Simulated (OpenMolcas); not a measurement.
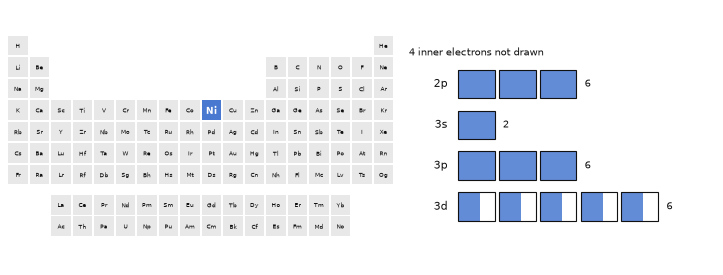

Left, the place of nickel in the periodic table; right, the outer shells of the leading configuration of the lowest level: a box for each of the 2l + 1 orbitals, shaded by the share of the shell that is filled, with the electron count at the right.

**Ni⁴⁺: multiconfigurational calculation (part 1 of 2)**

Ni⁴⁺, among 2 point charges of −1 e at 1.81 Å, linear (D∞h), whose field is part of the energies. Computed at this level: state-averaged CASSCF, active space 6 electrons in the shell 3d, basis ANO-RCC-VDZP, DKH2 scalar Hamiltonian, spin-orbit coupling by RASSI with atomic mean-field integrals (OpenMolcas).

Key numbers:

```
                                 quantity                      value
                                  outcome                  converged
      energy of the lowest spin-free term        −1517.35519 hartree
    energy of the lowest spin-orbit level        −1517.35951 hartree
largest spread among components of a term                   0.0 cm⁻¹
                                 hardware  1 CPU thread, shared host
                                wall time                       19 s
```

Remarks:

Without dynamic correlation the splittings between terms come out too large, often by 20 to 50 %. To bear in mind: point charges lack covalency, field too small at true ligand charges; small active space favours high spin, ground spin may be wrong.

Input file:
```
&GATEWAY
Coord
1

Ni 0.0 0.0 0.0
Basis=ANO-RCC-VDZP
Group=XYZ
NoMove
AngMom=0.0 0.0 0.0
AMFI
XField
1 Angstrom 0
0.000000 0.000000 1.810000 -1.000000
&SEWARD
&RASSCF
FileOrb=start.orb
Symmetry=1
Spin=5
nActEl=6 0 0
Inactive=3 6
Ras2=5 0
CIRoot=5 5 1
SDav=5
CIMx=300
Iter=120 100
PrWF=0.3
OrbListing=Nothing
MaxOrb=0
>>> COPY $Project.JobIph JOB001
&RASSCF
FileOrb=start.orb
Symmetry=1
Spin=3
nActEl=6 0 0
Inactive=3 6
Ras2=5 0
CIRoot=45 45 1
SDav=45
CIMx=300
Iter=120 100
PrWF=0.3
OrbListing=Nothing
MaxOrb=0
>>> COPY $Project.JobIph JOB002
&RASSCF
FileOrb=start.orb
Symmetry=1
Spin=1
nActEl=6 0 0
Inactive=3 6
Ras2=5 0
CIRoot=50 50 1
SDav=50
CIMx=300
Iter=120 100
PrWF=0.3
OrbListing=Nothing
MaxOrb=0
>>> COPY $Project.JobIph JOB003
&RASSI
NrOfJobIphs=3 5 45 50
1 2 3 4 5
1 2 3 4 5 6 7 8 9 10 11 12 13 14 15 16 17 18 19 20 21 22 23 24 25 26 27
28 29 30 31 32 33 34 35 36 37 38 39 40 41 42 43 44 45
1 2 3 4 5 6 7 8 9 10 11 12 13 14 15 16 17 18 19 20 21 22 23 24 25 26 27
28 29 30 31 32 33 34 35 36 37 38 39 40 41 42 43 44 45 46 47 48 49 50
IphNames
JOB001
JOB002
JOB003
EJob
SpinOrbit
DIPRint=1.0
SOCoupling=1000.0
Subsets=2
Property=9
'ANGMOM' 1 'ANGMOM' 2 'ANGMOM' 3 'MLTPL  1' 1 'MLTPL  1' 2 'MLTPL  1' 3
'AMFI' 1 'AMFI' 2 'AMFI' 3
SOProperty=3
'ANGMOM' 1 'ANGMOM' 2 'ANGMOM' 3
```

The file start.orb holds starting orbitals from an earlier step. A driver script formed the levels outside the program, from RASSI's spin-orbit matrix and the active-space energies, averaged over the components of each term or state.

Launched with:
```bash
OMP_NUM_THREADS=1 MOLCAS_MEM=1689 MOLCAS_PROJECT=a pymolcas a.inp > a.log  # once for each step of the input, in one work folder
```

The program's output (extracts):
```
--- SEWARD ---
Basis set label: NI.ANO-RCC...5S4P2D1F.

      Electronic valence basis set:
      ------------------
      Associated Effective Charge  28.000000 au
      Associated Actual Charge     28.000000 au
      Nuclear Model: Point charge

      Shell  nPrim  nBasis  Cartesian Spherical Contaminant
         s      21       5        X
         p      15       4        X
         d      10       2                 X
         f       6       1                 X
                  Relativistic Douglas-Kroll-Hess integrals:
                    - DKH order of Hamiltonian: 2
                    - DKH order of Properties : 0
                  Atomic mean-field integrals
--- RASSCF ---
Wave function specifications:
      -----------------------------

      Number of closed shell electrons          18
      Number of electrons in active shells       6
      Max number of holes in RAS1 space          0
      Max nr of electrons in RAS3 space          0
      Number of inactive orbitals                9
      Number of active orbitals                  5
      Number of secondary orbitals              20
      Spin quantum number                      2.0
      State symmetry                             1
Orbital specifications:
      -----------------------

      Symmetry species                           1   2
                                                ag  au
      Frozen orbitals                            0   0
      Inactive orbitals                          3   6
      Active orbitals                            5   0
      RAS1 orbitals                              0   0
      RAS2 orbitals                              5   0
      RAS3 orbitals                              0   0
      Secondary orbitals                         7  13
      Deleted orbitals                           0   0
      Number of basis functions                 15  19
      Number of CSFs                             5
      Number of root(s) required                 5
      Iter CI   SX   CI       RASSCF       Energy    max ROT     max BLB   max BLB  Level Ln srch  Step   QN
          iter iter root      energy       change     param      element    value   shift minimum  type update
 Nr of preliminary CI iterations:   1
      Total energies have been shifted. Add                -1000.00 au
        1   1    7    0  -516.44429381    0.00E+00  -2.11E-01*   6  13 1  8.89E-01*  0.00   0.00    SX    NO
        2   1    6    0  -517.29514958   -8.51E-01* -3.83E-02    5  11 2  4.10E-01*  0.00   0.00    SX    NO
        3   1    6    0  -517.33132960   -3.62E-02* -3.22E-02    6  12 2 -9.91E-02*  0.00   0.00    SX    NO
        4   1    6    0  -517.33860706   -7.28E-03* -1.74E-02    5  11 2  7.37E-02*  0.00   0.00    SX    NO
        5   1    6    0  -517.34082140   -2.21E-03*  6.39E-03    6  12 2 -4.09E-02*  0.00   0.63    QN   YES
        6   1    5    0  -517.34203751   -1.22E-03*  2.84E-04    6  12 2 -1.14E-03*  0.00   1.04    QN   YES
        7   1    3    0  -517.34203924   -1.73E-06*  4.00E-06    5  11 2  5.53E-05   0.00   1.00    QN   YES
        8   1    3    0  -517.34203924   -1.19E-09  -5.63E-07    5  11 2  6.79E-06   0.00   1.14    QN   YES
      Convergence after  8 iterations
        9   1    3    0  -517.34203924   -1.77E-11  -5.63E-07    6  10 1  9.28E-08   0.00   1.14    QN   YES
      Natural orbitals and occupation numbers for root  1
      sym 1:   2.000000   1.000000   1.000000   1.000000   1.000000
      Natural orbitals and occupation numbers for root  2
      sym 1:   2.000000   1.000000   1.000000   1.000000   1.000000
      Natural orbitals and occupation numbers for root  3
      sym 1:   1.000000   2.000000   1.000000   1.000000   1.000000
::    RASSCF root number  1 Total energy:  -1517.35519153
::    RASSCF root number  2 Total energy:  -1517.35519153
::    RASSCF root number  3 Total energy:  -1517.33684022
::    RASSCF root number  4 Total energy:  -1517.33684022
::    RASSCF root number  5 Total energy:  -1517.32613270
--- RASSCF ---
Wave function specifications:
      -----------------------------

      Number of closed shell electrons          18
      Number of electrons in active shells       6
      Max number of holes in RAS1 space          0
      Max nr of electrons in RAS3 space          0
      Number of inactive orbitals                9
      Number of active orbitals                  5
      Number of secondary orbitals              20
      Spin quantum number                      1.0
      State symmetry                             1
Orbital specifications:
      -----------------------

      Symmetry species                           1   2
                                                ag  au
      Frozen orbitals                            0   0
      Inactive orbitals                          3   6
      Active orbitals                            5   0
      RAS1 orbitals                              0   0
      RAS2 orbitals                              5   0
      RAS3 orbitals                              0   0
      Secondary orbitals                         7  13
      Deleted orbitals                           0   0
      Number of basis functions                 15  19
      Number of CSFs                            45
      Number of root(s) required                45
      Iter CI   SX   CI       RASSCF       Energy    max ROT     max BLB   max BLB  Level Ln srch  Step   QN
          iter iter root      energy       change     param      element    value   shift minimum  type update
 Nr of preliminary CI iterations:   1
      Total energies have been shifted. Add                -1000.00 au
        1   1    5    0  -517.13851822    0.00E+00   8.72E-03    6  13 1 -2.40E-02*  0.00   0.00    SX    NO
        2   1    6    0  -517.13915262   -6.34E-04* -3.41E-03    6  12 2 -1.88E-02*  0.00   0.00    SX    NO
        3   1    6    0  -517.13926987   -1.17E-04* -2.24E-03    6  12 2  8.90E-03*  0.00   0.00    SX    NO
        4   1    5    0  -517.13930921   -3.93E-05* -1.31E-03    6  12 2 -5.58E-03*  0.00   0.00    SX    NO
        5   1    5    0  -517.13932315   -1.39E-05* -4.88E-04    6  12 2  3.28E-03*  0.00   0.63    QN   YES
        6   1    3    0  -517.13933074   -7.59E-06*  1.01E-06    6  13 1 -4.21E-06   0.00   1.00    QN   YES
        7   1    2    0  -517.13933074   -2.21E-11  -2.87E-08    4  11 2 -2.31E-07   0.00   1.02    QN   YES
      Convergence after  7 iterations
        8   1    2    0  -517.13933074   -3.87E-12  -2.87E-08    6  12 2 -3.31E-08   0.00   1.02    QN   YES
      Natural orbitals and occupation numbers for root  1
      sym 1:   1.313904   1.319681   0.732831   1.313904   1.319681
      Natural orbitals and occupation numbers for root  2
      sym 1:   1.352710   1.418115   0.826560   1.335299   1.067315
      Natural orbitals and occupation numbers for root  3
      sym 1:   0.826560   1.067315   1.352710   1.335299   1.418115
::    RASSCF root number  1 Total energy:  -1517.21645923
::    RASSCF root number  2 Total energy:  -1517.21598905
::    RASSCF root number  3 Total energy:  -1517.21598905
::    RASSCF root number  4 Total energy:  -1517.21501379
::    RASSCF root number  5 Total energy:  -1517.21501379
::    RASSCF root number  6 Total energy:  -1517.21469322
::    RASSCF root number  7 Total energy:  -1517.21469322
::    RASSCF root number  8 Total energy:  -1517.21130948
::    RASSCF root number  9 Total energy:  -1517.21130948
::    RASSCF root number 10 Total energy:  -1517.20560669
::    RASSCF root number 11 Total energy:  -1517.20560669
::    RASSCF root number 12 Total energy:  -1517.20088249
::    RASSCF root number 13 Total energy:  -1517.19724013
::    RASSCF root number 14 Total energy:  -1517.19724013
::    RASSCF root number 15 Total energy:  -1517.19195017
::    RASSCF root number 16 Total energy:  -1517.19195017
::    RASSCF root number 17 Total energy:  -1517.19146848
::    RASSCF root number 18 Total energy:  -1517.19146848
::    RASSCF root number 19 Total energy:  -1517.18755555
::    RASSCF root number 20 Total energy:  -1517.18755555
::    RASSCF root number 21 Total energy:  -1517.18454629
::    RASSCF root number 22 Total energy:  -1517.17615471
::    RASSCF root number 23 Total energy:  -1517.17553433
::    RASSCF root number 24 Total energy:  -1517.17553433
::    RASSCF root number 25 Total energy:  -1517.17517201
::    RASSCF root number 26 Total energy:  -1517.17517201
::    RASSCF root number 27 Total energy:  -1517.17368892
::    RASSCF root number 28 Total energy:  -1517.17368892
::    RASSCF root number 29 Total energy:  -1517.17091608
::    RASSCF root number 30 Total energy:  -1517.17091608
--- RASSCF ---
Wave function specifications:
      -----------------------------

      Number of closed shell electrons          18
      Number of electrons in active shells       6
      Max number of holes in RAS1 space          0
      Max nr of electrons in RAS3 space          0
      Number of inactive orbitals                9
      Number of active orbitals                  5
      Number of secondary orbitals              20
      Spin quantum number                      0.0
      State symmetry                             1
Orbital specifications:
      -----------------------

      Symmetry species                           1   2
                                                ag  au
      Frozen orbitals                            0   0
      Inactive orbitals                          3   6
      Active orbitals                            5   0
      RAS1 orbitals                              0   0
      RAS2 orbitals                              5   0
      RAS3 orbitals                              0   0
      Secondary orbitals                         7  13
      Deleted orbitals                           0   0
      Number of basis functions                 15  19
      Number of CSFs                            50
      Number of root(s) required                50
      Iter CI   SX   CI       RASSCF       Energy    max ROT     max BLB   max BLB  Level Ln srch  Step   QN
          iter iter root      energy       change     param      element    value   shift minimum  type update
 Nr of preliminary CI iterations:   1
      Total energies have been shifted. Add                -1000.00 au
        1   1    5    0  -517.03838299    0.00E+00  -4.40E-03    5  12 1 -1.19E-02*  0.00   0.00    SX    NO
        2   1    6    0  -517.03854166   -1.59E-04*  1.76E-03    6  12 2 -9.45E-03*  0.00   0.00    SX    NO
        3   1    5    0  -517.03857099   -2.93E-05*  1.15E-03    6  12 2  4.47E-03*  0.00   0.00    SX    NO
        4   1    5    0  -517.03858091   -9.92E-06*  6.74E-04    6  12 2 -2.81E-03*  0.00   0.00    SX    NO
        5   1    5    0  -517.03858444   -3.52E-06*  2.52E-04    6  12 2  1.66E-03*  0.00   0.63    QN   YES
        6   1    2    0  -517.03858637   -1.94E-06* -3.54E-07    5  12 1 -1.32E-06   0.00   1.00    QN   YES
        7   1    2    0  -517.03858637   -9.09E-13  -2.52E-08    4  11 2 -1.62E-07   0.00   0.52    QN   YES
      Convergence after  7 iterations
        8   1    2    0  -517.03858637    1.14E-12  -2.52E-08    6  12 2 -1.36E-08   0.00   0.52    QN   YES
      Natural orbitals and occupation numbers for root  1
      sym 1:   0.993759   1.492705   1.492705   1.027072   0.993759
      Natural orbitals and occupation numbers for root  2
      sym 1:   0.931437   1.584976   0.955224   1.479508   1.048855
      Natural orbitals and occupation numbers for root  3
      sym 1:   1.584976   0.931437   1.479508   0.955224   1.048855
::    RASSCF root number  1 Total energy:  -1517.15379697
::    RASSCF root number  2 Total energy:  -1517.15321377
::    RASSCF root number  3 Total energy:  -1517.15321377
::    RASSCF root number  4 Total energy:  -1517.15163496
::    RASSCF root number  5 Total energy:  -1517.15163496
::    RASSCF root number  6 Total energy:  -1517.14916226
::    RASSCF root number  7 Total energy:  -1517.14916226
::    RASSCF root number  8 Total energy:  -1517.14519500
::    RASSCF root number  9 Total energy:  -1517.14519500
::    RASSCF root number 10 Total energy:  -1517.14144987
::    RASSCF root number 11 Total energy:  -1517.14144987
::    RASSCF root number 12 Total energy:  -1517.13868717
::    RASSCF root number 13 Total energy:  -1517.13868717
::    RASSCF root number 14 Total energy:  -1517.13273107
::    RASSCF root number 15 Total energy:  -1517.13273107
::    RASSCF root number 16 Total energy:  -1517.13082783
::    RASSCF root number 17 Total energy:  -1517.13082783
::    RASSCF root number 18 Total energy:  -1517.13072888
::    RASSCF root number 19 Total energy:  -1517.13072888
::    RASSCF root number 20 Total energy:  -1517.13049419
::    RASSCF root number 21 Total energy:  -1517.12849421
::    RASSCF root number 22 Total energy:  -1517.12849421
::    RASSCF root number 23 Total energy:  -1517.10667630
::    RASSCF root number 24 Total energy:  -1517.08783587
::    RASSCF root number 25 Total energy:  -1517.08783587
::    RASSCF root number 26 Total energy:  -1517.07879168
::    RASSCF root number 27 Total energy:  -1517.07692845
::    RASSCF root number 28 Total energy:  -1517.07692845
::    RASSCF root number 29 Total energy:  -1517.05367945
::    RASSCF root number 30 Total energy:  -1517.04888474
```

(Continued in part 2.)
